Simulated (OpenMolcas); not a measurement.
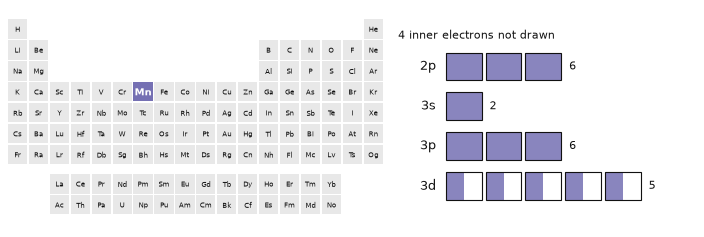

Fig. 1: Left, the place of manganese in the periodic table; right, the outer shells of the leading configuration of the lowest level: a box for each of the 2l + 1 orbitals, shaded by the share of the shell that is filled, with the electron count at the right.

Multiconfigurational calculation for Mn²⁺ (part 1 of 2)

- system: Mn²⁺, among 2 point charges of −1 e at 1.95 Å, linear (D∞h), whose field is part of the energies.
- method: state-averaged CASSCF, active space 5 electrons in the shell 3d, basis ANO-RCC-VDZP, DKH2 scalar Hamiltonian, spin-orbit coupling by RASSI with atomic mean-field integrals (OpenMolcas)

Key numbers:

- outcome: converged
- energy of the lowest spin-free term: −1157.69389 hartree
- energy of the lowest spin-orbit level: −1157.69396 hartree
- largest spread among components of a term: 0.0 cm⁻¹
- hardware: 1 thread of Intel Xeon (Sapphire Rapids), 16 GiB of memory available, shared host
- wall time: 26 s
- peak memory: 0.35 GiB

Remarks:

Without dynamic correlation the splittings between terms come out too large, often by 20 to 50 %. Caveats: point charges lack covalency, field too small at true ligand charges; small active space favours high spin, ground spin may be wrong.

Input file:
```
&GATEWAY
Coord
1

Mn 0.0 0.0 0.0
Basis=ANO-RCC-VDZP
Group=XYZ
NoMove
AngMom=0.0 0.0 0.0
AMFI
XField
1 Angstrom 0
0.000000 0.000000 1.950000 -1.000000
&SEWARD
&RASSCF
FileOrb=start.orb
Symmetry=1
Spin=6
nActEl=5 0 0
Inactive=3 6
Ras2=5 0
CIRoot=1 1 1
SDav=1
CIMx=300
Iter=120 100
PrWF=0.3
OrbListing=Nothing
MaxOrb=0
>>> COPY $Project.JobIph JOB001
&RASSCF
FileOrb=start.orb
Symmetry=1
Spin=4
nActEl=5 0 0
Inactive=3 6
Ras2=5 0
CIRoot=24 24 1
SDav=24
CIMx=300
Iter=120 100
PrWF=0.3
OrbListing=Nothing
MaxOrb=0
>>> COPY $Project.JobIph JOB002
&RASSCF
FileOrb=start.orb
Symmetry=1
Spin=2
nActEl=5 0 0
Inactive=3 6
Ras2=5 0
CIRoot=75 75 1
SDav=75
CIMx=300
Iter=120 100
PrWF=0.3
OrbListing=Nothing
MaxOrb=0
>>> COPY $Project.JobIph JOB003
&RASSI
NrOfJobIphs=3 1 24 75
1
1 2 3 4 5 6 7 8 9 10 11 12 13 14 15 16 17 18 19 20 21 22 23 24
1 2 3 4 5 6 7 8 9 10 11 12 13 14 15 16 17 18 19 20 21 22 23 24 25 26 27
28 29 30 31 32 33 34 35 36 37 38 39 40 41 42 43 44 45 46 47 48 49 50 51
52 53 54 55 56 57 58 59 60 61 62 63 64 65 66 67 68 69 70 71 72 73 74 75
IphNames
JOB001
JOB002
JOB003
EJob
SpinOrbit
DIPRint=1.0
SOCoupling=1000.0
Subsets=2
Property=9
'ANGMOM' 1 'ANGMOM' 2 'ANGMOM' 3 'MLTPL  1' 1 'MLTPL  1' 2 'MLTPL  1' 3
'AMFI' 1 'AMFI' 2 'AMFI' 3
SOProperty=3
'ANGMOM' 1 'ANGMOM' 2 'ANGMOM' 3
```

The file start.orb holds starting orbitals from an earlier step. A driver script formed the levels outside the program, from RASSI's spin-orbit matrix and the active-space energies, averaged over the components of each term or state.

Run as:
```bash
OMP_NUM_THREADS=1 MOLCAS_MEM=1689 MOLCAS_PROJECT=a pymolcas a.inp > a.log  # once for each step of the input, in one work folder
```

Output (extracts):
```
--- SEWARD ---
Basis set label: MN.ANO-RCC...5S4P2D1F.

      Electronic valence basis set:
      ------------------
      Associated Effective Charge  25.000000 au
      Associated Actual Charge     25.000000 au
      Nuclear Model: Point charge

      Shell  nPrim  nBasis  Cartesian Spherical Contaminant
         s      21       5        X
         p      15       4        X
         d      10       2                 X
         f       6       1                 X
                  Relativistic Douglas-Kroll-Hess integrals:
                    - DKH order of Hamiltonian: 2
                    - DKH order of Properties : 0
                  Atomic mean-field integrals
--- RASSCF ---
Wave function specifications:
      -----------------------------

      Number of closed shell electrons          18
      Number of electrons in active shells       5
      Max number of holes in RAS1 space          0
      Max nr of electrons in RAS3 space          0
      Number of inactive orbitals                9
      Number of active orbitals                  5
      Number of secondary orbitals              20
      Spin quantum number                      2.5
      State symmetry                             1
Orbital specifications:
      -----------------------

      Symmetry species                           1   2
                                                ag  au
      Frozen orbitals                            0   0
      Inactive orbitals                          3   6
      Active orbitals                            5   0
      RAS1 orbitals                              0   0
      RAS2 orbitals                              5   0
      RAS3 orbitals                              0   0
      Secondary orbitals                         7  13
      Deleted orbitals                           0   0
      Number of basis functions                 15  19
      Number of CSFs                             1
      Number of root(s) required                 1
      Iter CI   SX   CI       RASSCF       Energy    max ROT     max BLB   max BLB  Level Ln srch  Step   QN
          iter iter root      energy       change     param      element    value   shift minimum  type update
 Nr of preliminary CI iterations:   1
      Total energies have been shifted. Add                -1000.00 au
        1   1    6    1  -157.66335256    0.00E+00  -7.92E-02    6  13 1  1.30E-01*  0.22   0.00    SX    NO
        2   1    6    1  -157.68654773   -2.32E-02*  3.52E-02    4  10 2  1.10E-01*  0.33   0.00    SX    NO
        3   1    6    1  -157.69193227   -5.38E-03* -1.73E-02    6  12 2 -4.87E-02*  0.26   0.00    SX    NO
        4   1    6    1  -157.69326148   -1.33E-03*  1.04E-02    4  10 2  2.88E-02*  0.30   0.00    SX    NO
        5   1    6    1  -157.69369458   -4.33E-04* -3.38E-03    6  12 2 -1.65E-02*  0.27   0.65    QN   YES
        6   1    5    1  -157.69388464   -1.90E-04* -1.75E-03    6   9 1  8.22E-04*  0.28   1.03    QN   YES
        7   1    4    1  -157.69388834   -3.69E-06* -1.27E-03    6   9 1  3.76E-04*  0.28   1.73    LS   YES
        8   1    5    1  -157.69388913   -7.95E-07* -1.85E-04    6  12 2  3.75E-04*  0.28   1.00    QN   YES
        9   1    4    1  -157.69388927   -1.37E-07*  3.42E-05    6  13 1 -4.94E-05   0.28   1.10    QN   YES
       10   1    3    1  -157.69388927   -2.17E-09  -6.22E-06    6  13 1 -6.65E-06   0.28   1.13    QN   YES
      Convergence after 10 iterations
       11   1    3    1  -157.69388927   -8.16E-11  -6.22E-06    5  11 2 -1.14E-06   0.28   1.13    QN   YES
      Natural orbitals and occupation numbers for root  1
      sym 1:   1.000000   1.000000   1.000000   1.000000   1.000000
::    RASSCF root number  1 Total energy:  -1157.69388927
--- RASSCF ---
Wave function specifications:
      -----------------------------

      Number of closed shell electrons          18
      Number of electrons in active shells       5
      Max number of holes in RAS1 space          0
      Max nr of electrons in RAS3 space          0
      Number of inactive orbitals                9
      Number of active orbitals                  5
      Number of secondary orbitals              20
      Spin quantum number                      1.5
      State symmetry                             1
Orbital specifications:
      -----------------------

      Symmetry species                           1   2
                                                ag  au
      Frozen orbitals                            0   0
      Inactive orbitals                          3   6
      Active orbitals                            5   0
      RAS1 orbitals                              0   0
      RAS2 orbitals                              5   0
      RAS3 orbitals                              0   0
      Secondary orbitals                         7  13
      Deleted orbitals                           0   0
      Number of basis functions                 15  19
      Number of CSFs                            24
      Number of root(s) required                24
      Iter CI   SX   CI       RASSCF       Energy    max ROT     max BLB   max BLB  Level Ln srch  Step   QN
          iter iter root      energy       change     param      element    value   shift minimum  type update
 Nr of preliminary CI iterations:   1
      Total energies have been shifted. Add                -1000.00 au
        1   1    5    0  -157.50939965    0.00E+00   1.64E-02    7  14 1 -2.38E-02*  0.27   0.00    SX    NO
        2   1    6    0  -157.51071350   -1.31E-03*  5.72E-03    6  12 2 -2.66E-02*  0.24   0.00    SX    NO
        3   1    6    0  -157.51094313   -2.30E-04*  4.24E-03    4  11 2  9.94E-03*  0.26   0.00    SX    NO
        4   1    6    0  -157.51101466   -7.15E-05* -2.42E-03    6  12 2 -7.61E-03*  0.25   0.00    SX    NO
        5   1    5    0  -157.51103934   -2.47E-05*  9.02E-04    4  11 2  4.18E-03*  0.25   0.63    QN   YES
        6   1    4    0  -157.51105349   -1.41E-05*  3.75E-04    6   9 1  1.78E-04*  0.25   1.02    QN   YES
        7   1    4    0  -157.51105364   -1.50E-07*  3.39E-04    6   9 1  8.65E-05   0.25   1.91    LS   YES
        8   1    4    0  -157.51105368   -4.39E-08*  2.74E-05    6  12 2 -6.09E-05   0.25   1.00    QN   YES
        9   1    3    0  -157.51105369   -6.12E-09   3.83E-06    5  12 1  5.70E-06   0.25   1.10    QN   YES
      Convergence after  9 iterations
       10   1    3    0  -157.51105369   -1.04E-10   3.83E-06    4  11 2  1.98E-06   0.25   1.10    QN   YES
      Natural orbitals and occupation numbers for root  1
      sym 1:   1.395976   1.000000   0.604024   1.000000   1.000000
      Natural orbitals and occupation numbers for root  2
      sym 1:   1.000000   1.000000   0.604024   1.000000   1.395976
      Natural orbitals and occupation numbers for root  3
      sym 1:   1.216527   0.783473   1.000000   0.783473   1.216527
::    RASSCF root number  1 Total energy:  -1157.55559832
::    RASSCF root number  2 Total energy:  -1157.55559832
::    RASSCF root number  3 Total energy:  -1157.55475932
::    RASSCF root number  4 Total energy:  -1157.55475932
::    RASSCF root number  5 Total energy:  -1157.55125983
::    RASSCF root number  6 Total energy:  -1157.55125983
::    RASSCF root number  7 Total energy:  -1157.55037400
::    RASSCF root number  8 Total energy:  -1157.55037400
::    RASSCF root number  9 Total energy:  -1157.54904316
::    RASSCF root number 10 Total energy:  -1157.53958321
::    RASSCF root number 11 Total energy:  -1157.53958321
::    RASSCF root number 12 Total energy:  -1157.52832281
::    RASSCF root number 13 Total energy:  -1157.52194052
::    RASSCF root number 14 Total energy:  -1157.52194052
::    RASSCF root number 15 Total energy:  -1157.51496007
::    RASSCF root number 16 Total energy:  -1157.50412964
::    RASSCF root number 17 Total energy:  -1157.50412964
::    RASSCF root number 18 Total energy:  -1157.45114805
::    RASSCF root number 19 Total energy:  -1157.44708100
::    RASSCF root number 20 Total energy:  -1157.44708100
::    RASSCF root number 21 Total energy:  -1157.44702070
::    RASSCF root number 22 Total energy:  -1157.44702070
::    RASSCF root number 23 Total energy:  -1157.43916069
::    RASSCF root number 24 Total energy:  -1157.43916069
--- RASSCF ---
Wave function specifications:
      -----------------------------

      Number of closed shell electrons          18
      Number of electrons in active shells       5
      Max number of holes in RAS1 space          0
      Max nr of electrons in RAS3 space          0
      Number of inactive orbitals                9
      Number of active orbitals                  5
      Number of secondary orbitals              20
      Spin quantum number                      0.5
      State symmetry                             1
Orbital specifications:
      -----------------------

      Symmetry species                           1   2
                                                ag  au
      Frozen orbitals                            0   0
      Inactive orbitals                          3   6
      Active orbitals                            5   0
      RAS1 orbitals                              0   0
      RAS2 orbitals                              5   0
      RAS3 orbitals                              0   0
      Secondary orbitals                         7  13
      Deleted orbitals                           0   0
      Number of basis functions                 15  19
      Number of CSFs                            75
      Number of root(s) required                75
      Iter CI   SX   CI       RASSCF       Energy    max ROT     max BLB   max BLB  Level Ln srch  Step   QN
          iter iter root      energy       change     param      element    value   shift minimum  type update
 Nr of preliminary CI iterations:   1
      Total energies have been shifted. Add                -1000.00 au
        1   1    5    0  -157.40234032    0.00E+00  -9.59E-03    5  12 1 -1.38E-02*  0.24   0.00    SX    NO
        2   1    6    0  -157.40279381   -4.53E-04* -3.25E-03    6  12 2 -1.63E-02*  0.22   0.00    SX    NO
        3   1    6    0  -157.40287971   -8.59E-05*  2.66E-03    5  10 2  6.70E-03*  0.23   0.00    SX    NO
        4   1    5    0  -157.40290935   -2.96E-05*  1.58E-03    6  12 2 -5.17E-03*  0.23   0.00    SX    NO
        5   1    5    0  -157.40292066   -1.13E-05* -6.12E-04    4  11 2  3.03E-03*  0.23   0.62    QN   YES
        6   1    4    0  -157.40292813   -7.46E-06*  2.00E-04    6   9 1  9.50E-05   0.23   1.02    QN   YES
        7   1    4    0  -157.40292820   -7.72E-08*  1.99E-04    6   9 1  4.79E-05   0.23   2.00    LS   YES
        8   1    4    0  -157.40292823   -2.56E-08* -1.49E-05    6  12 2 -4.31E-05   0.23   1.00    QN   YES
        9   1    3    0  -157.40292823   -2.75E-09  -1.90E-06    5  12 1  2.94E-06   0.23   1.08    QN   YES
      Convergence after  9 iterations
       10   1    3    0  -157.40292823   -3.12E-11  -1.90E-06    4  11 2  1.09E-06   0.23   1.08    QN   YES
      Natural orbitals and occupation numbers for root  1
      sym 1:   1.103194   1.000000   0.793613   1.000000   1.103194
      Natural orbitals and occupation numbers for root  2
      sym 1:   1.103194   1.000000   0.793613   1.000000   1.103194
      Natural orbitals and occupation numbers for root  3
      sym 1:   1.131972   0.919532   0.896991   0.919532   1.131972
::    RASSCF root number  1 Total energy:  -1157.49174757
::    RASSCF root number  2 Total energy:  -1157.49174757
::    RASSCF root number  3 Total energy:  -1157.49173026
::    RASSCF root number  4 Total energy:  -1157.49161156
::    RASSCF root number  5 Total energy:  -1157.49161156
::    RASSCF root number  6 Total energy:  -1157.49140587
::    RASSCF root number  7 Total energy:  -1157.49140587
::    RASSCF root number  8 Total energy:  -1157.49129937
::    RASSCF root number  9 Total energy:  -1157.49129937
::    RASSCF root number 10 Total energy:  -1157.49116602
::    RASSCF root number 11 Total energy:  -1157.49116602
::    RASSCF root number 12 Total energy:  -1157.48829244
::    RASSCF root number 13 Total energy:  -1157.48829244
::    RASSCF root number 14 Total energy:  -1157.46851433
::    RASSCF root number 15 Total energy:  -1157.46851433
::    RASSCF root number 16 Total energy:  -1157.46774741
::    RASSCF root number 17 Total energy:  -1157.46774741
::    RASSCF root number 18 Total energy:  -1157.46420364
::    RASSCF root number 19 Total energy:  -1157.46363452
::    RASSCF root number 20 Total energy:  -1157.46363452
::    RASSCF root number 21 Total energy:  -1157.46332206
::    RASSCF root number 22 Total energy:  -1157.45840347
::    RASSCF root number 23 Total energy:  -1157.45840347
::    RASSCF root number 24 Total energy:  -1157.45805575
::    RASSCF root number 25 Total energy:  -1157.45805575
::    RASSCF root number 26 Total energy:  -1157.45686407
::    RASSCF root number 27 Total energy:  -1157.45686407
::    RASSCF root number 28 Total energy:  -1157.45590729
::    RASSCF root number 29 Total energy:  -1157.45590729
::    RASSCF root number 30 Total energy:  -1157.45208476
```

(Continued in part 2.)
